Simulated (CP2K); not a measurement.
# PBE/DZVP-MOLOPT-SR-GTH (core potential) run of CH2Cl2 (dichloromethane)

Aim: the energy change on altering one bond length of CH2Cl2 (dichloromethane) at PBE/DZVP-MOLOPT-SR-GTH (core potential), from 2 runs. 

The calculation is run with CP2K 2026.2.

2 further runs of the same task are left out: 1 that didn't finish, 1 set aside as unsound or not needed.

**What was measured.**

NIST CCCBDB quotes, for the gas: dipole moment 1.6 D.

How close the calculation comes is told below.

## (1) The structure to begin with

The species is CH2Cl2 (5 atoms), meant as a singlet with charge 0. SMILES: `ClCCl`. The shape is that of a PBE0-D4/def2-TZVP optimisation.

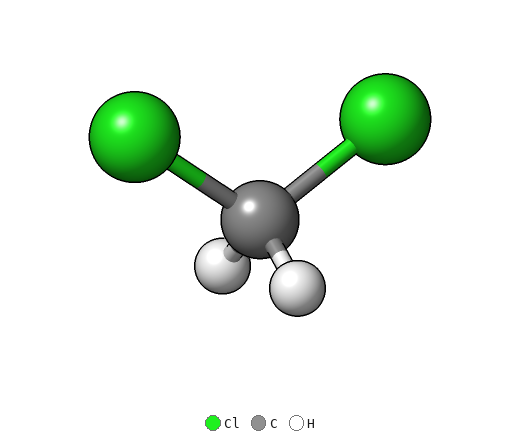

The structure, seen from a chosen angle (chlorine green, carbon grey, hydrogen white).

## (2) A single-point energy at PBE/DZVP-MOLOPT-SR-GTH (core potential)

molecule.xyz reads:

```xyz
5

Cl     1.630750    -0.338670     0.265360
C     -0.101090    -0.082670     0.062890
Cl    -0.474220     1.284450    -0.984760
H     -0.525010    -0.976700    -0.384090
H     -0.530410     0.113600     1.040610
```

job.inp reads:

```
&GLOBAL
    PROJECT job
    RUN_TYPE ENERGY
    PRINT_LEVEL MEDIUM
&END
&FORCE_EVAL
    METHOD QS
    &DFT
        BASIS_SET_FILE_NAME BASIS_MOLOPT
        POTENTIAL_FILE_NAME GTH_POTENTIALS
        &QS
            METHOD GPW
            EPS_DEFAULT 1.0E-10
        &END
        # plane-wave cutoff in Ry
        &MGRID
            CUTOFF 400
            REL_CUTOFF 50
            NGRIDS 4
        &END
        &POISSON
            PERIODIC NONE
            POISSON_SOLVER MULTIPOLE
        &END
        # self-consistent field
        &SCF
            SCF_GUESS ATOMIC
            EPS_SCF 1.0E-06
            MAX_SCF 50
            &OT
                MINIMIZER DIIS
                PRECONDITIONER FULL_ALL
            &END
            &OUTER_SCF
                EPS_SCF 1.0E-06
                MAX_SCF 8
            &END
        &END
        # functional
        &XC
            &XC_FUNCTIONAL PBE
            &END
        &END
        &PRINT
            &MOMENTS
                PERIODIC F
                REFERENCE COM
                MAX_MOMENT 1
            &END
            &MO_CUBES
                NLUMO 5
                NHOMO -1
                WRITE_CUBE F
            &END
            &HIRSHFELD OFF
            &END
        &END
    &END
    &SUBSYS
        &CELL
            ABC 9.2 9.3 9
            PERIODIC NONE
        &END
        &TOPOLOGY
            COORD_FILE_NAME molecule.xyz
            COORD_FILE_FORMAT XYZ
            &CENTER_COORDINATES
            &END
        &END
        &KIND Cl
            BASIS_SET DZVP-MOLOPT-SR-GTH-q7
            POTENTIAL GTH-PBE-q7
        &END
        &KIND C
            BASIS_SET DZVP-MOLOPT-SR-GTH-q4
            POTENTIAL GTH-PBE-q4
        &END
        &KIND H
            BASIS_SET DZVP-MOLOPT-SR-GTH-q1
            POTENTIAL GTH-PBE-q1
        &END
    &END
&END
```

Launch:

```
$ OMP_NUM_THREADS=1 cp2k.psmp -i job.inp -o job.out
```

The program printed, shortened:

```text
CP2K| version string:                                       CP2K version 2026.2
[...]
 GLOBAL| Method name                                                        CP2K
[...]
 GLOBAL| Run type                                                         ENERGY
[...]
 DFT| Spin restricted Kohn-Sham (RKS) calculation                            RKS
 DFT| Multiplicity                                                             1
[...]
 DFT| Charge                                                                   0
[...]
 FUNCTIONAL| PBE:
 QS| Method:                                                                 GPW
[...]
 QS| Density cutoff [a.u.]:                                                200.0
[...]
 QS| Relative density cutoff [a.u.]:                                        25.0
[...]
                             - Atoms:                                          5
[...]
                             - Spherical basis functions:                     49
[...]
 Number of electrons:                                                         20
[...]
     1 OT DIIS     0.15E+00    0.8     0.21264034       -35.4163780488 -3.54E+01
[...]
    23 OT DIIS     0.15E+00    0.8     0.00000074       -36.8359604250 -1.43E-11
  *** SCF run converged in    23 steps ***
[...]
  Overlap energy of the core charge distribution:               0.00000070884573
  Self energy of the core charge distribution:                -83.58349143923584
  Core Hamiltonian energy:                                     20.67322209626196
  Hartree energy:                                              34.34952431118581
  Exchange-correlation energy:                                 -8.27521610210723
  Total energy:                                               -36.83596042504956
[...]
                     Mulliken Population Analysis
 #  Atom  Element  Kind  Atomic population                           Net charge
       1     Cl       1          6.994168                              0.005832
       2     C        2          4.228798                             -0.228798
       3     Cl       1          6.995139                              0.004861
       4     H        3          0.891013                              0.108987
       5     H        3          0.890883                              0.109117
 # Total charge                             20.000000                  0.000000
[...]
  Dipole moment [Debye]
    X= -0.9717489E+00 Y= -0.8026565E+00 Z=  0.6140557E+00  Total=      1.4020049
[...]
 HOMO - LUMO gap [eV] :    6.197075
 ENERGY| Total FORCE_EVAL ( QS ) energy [hartree]            -36.835960425049564
[...]
```

Wall time 21 s (1 thread of Arm Neoverse V2, shared host); peak memory 0.72 GiB.

## (3) The distorted shape

gas.inp reads:

```
&GLOBAL
 PROJECT gas
 RUN_TYPE ENERGY
 PRINT_LEVEL MEDIUM
&END GLOBAL

&FORCE_EVAL
 METHOD QS
 &DFT
  BASIS_SET_FILE_NAME BASIS_MOLOPT
  POTENTIAL_FILE_NAME GTH_POTENTIALS
  &QS
   METHOD GPW
   EPS_DEFAULT 1.0E-10
  &END QS
  &MGRID
   CUTOFF 400
   REL_CUTOFF 50
   NGRIDS 4
  &END MGRID
  &POISSON
   PERIODIC NONE
   POISSON_SOLVER MULTIPOLE
  &END POISSON
  &SCF
   SCF_GUESS ATOMIC
   EPS_SCF 1.0E-06
   MAX_SCF 80
   ADDED_MOS 10
   &DIAGONALIZATION
    ALGORITHM STANDARD
   &END DIAGONALIZATION
   &MIXING
    METHOD PULAY_MIXING
    ALPHA 0.3
    NBUFFER 4
   &END MIXING
  &END SCF
  &XC
   &XC_FUNCTIONAL PBE
   &END XC_FUNCTIONAL
  &END XC
  &PRINT
   &MOMENTS
    PERIODIC F
    REFERENCE COM
    MAX_MOMENT 1
   &END MOMENTS
   &MO ON
    ENERGIES T
    OCCUPATION_NUMBERS T
    NDIGITS 6
    &EACH
     QS_SCF 0
    &END EACH
    ADD_LAST NUMERIC
   &END MO
   &HIRSHFELD OFF
   &END HIRSHFELD
  &END PRINT
 &END DFT
 &SUBSYS
  &CELL
   ABC 9.3 9.9 9.5
   PERIODIC NONE
  &END CELL
  &COORD
   Cl     1.817315    -1.022232     0.789186
   C      0.085475    -0.766232     0.586716
   Cl    -0.474220     1.284450    -0.984760
   H     -0.338445    -1.660262     0.139736
   H     -0.343845    -0.569962     1.564436
  &END COORD
  &TOPOLOGY
   &CENTER_COORDINATES
   &END CENTER_COORDINATES
  &END TOPOLOGY
  &KIND Cl
   BASIS_SET DZVP-MOLOPT-SR-GTH-q7
   POTENTIAL GTH-PBE-q7
  &END KIND
  &KIND C
   BASIS_SET DZVP-MOLOPT-SR-GTH-q4
   POTENTIAL GTH-PBE-q4
  &END KIND
  &KIND H
   BASIS_SET DZVP-MOLOPT-SR-GTH-q1
   POTENTIAL GTH-PBE-q1
  &END KIND
 &END SUBSYS
&END FORCE_EVAL
```

Launch:

```
$ OMP_NUM_THREADS=1 cp2k.psmp -i gas.inp > gas.out 2>&1
```

The program printed, shortened:

```text
CP2K| version string:                                       CP2K version 2026.2
[...]
 GLOBAL| Method name                                                        CP2K
[...]
 GLOBAL| Run type                                                         ENERGY
[...]
 DFT| Spin restricted Kohn-Sham (RKS) calculation                            RKS
 DFT| Multiplicity                                                             1
[...]
 DFT| Charge                                                                   0
[...]
 FUNCTIONAL| PBE:
 QS| Method:                                                                 GPW
[...]
 QS| Density cutoff [a.u.]:                                                200.0
[...]
 QS| Relative density cutoff [a.u.]:                                        25.0
[...]
                             - Atoms:                                          5
[...]
                             - Spherical basis functions:                     49
[...]
 Number of electrons:                                                         20
[...]
     1 NoMix/Diag. 0.30E+00    0.8     0.87695738       -36.4038243925 -3.64E+01
[...]
    21 Pulay/Diag. 0.30E+00    1.0     0.00000085       -36.7582855404 -3.97E-07
  *** SCF run converged in    21 steps ***
[...]
  Overlap energy of the core charge distribution:               0.00000070569114
  Self energy of the core charge distribution:                -83.58349143923584
  Core Hamiltonian energy:                                     20.27667900571498
  Hartree energy:                                              34.66276199650144
  Exchange-correlation energy:                                 -8.11423580905042
  Total energy:                                               -36.75828554037871
[...]
                     Mulliken Population Analysis
 #  Atom  Element  Kind  Atomic population                           Net charge
       1     Cl       1          6.874662                              0.125338
       2     C        2          4.051407                             -0.051407
       3     Cl       1          7.275353                             -0.275353
       4     H        3          0.899360                              0.100640
       5     H        3          0.899219                              0.100781
 # Total charge                             20.000000                 -0.000000
[...]
 ENERGY| Total FORCE_EVAL ( QS ) energy [hartree]            -36.758285540378708
[...]
```

It took 20 s on 1 thread of Arm Neoverse V2, shared host; peak memory 1 GiB.

## (4) Summary of results

Level: PBE/DZVP-MOLOPT-SR-GTH (core potential).

| quantity | value |
| --- | --- |
| first shape: total energy | -36.83596 Eh |
| first shape: dipole moment | 1.40 D |
| first shape: HOMO energy | -7.08 eV |
| first shape: LUMO energy | -0.88 eV |
| first shape: HOMO–LUMO gap | 6.20 eV |
| distorted shape: total energy | -36.75829 Eh |
| distorted shape: dipole moment | 3.93 D |
| distorted shape: HOMO energy | -6.53 eV |
| distorted shape: LUMO energy | -5.11 eV |
| distorted shape: HOMO–LUMO gap | 1.42 eV |
| energy change with the C2–Cl3 bond stretched from 1.762 to 2.643 Å | 2.114 eV |

What this shows: One bond (distorted shape) is far stretched, which a spin-restricted single reference describes badly; a broken-symmetry solution may lie lower. With the C2–Cl3 bond stretched from 1.762 to 2.643 Å the energy rises by 2.11 eV (204 kJ/mol). The first shape isn't relaxed at this level, so the change isn't measured from a minimum. A restricted reference can't describe the breaking bond well at this length. Experiment gives 1.60 D for the dipole moment (NIST CCCBDB), so the computed value is 0.20 D (12 %) too low.
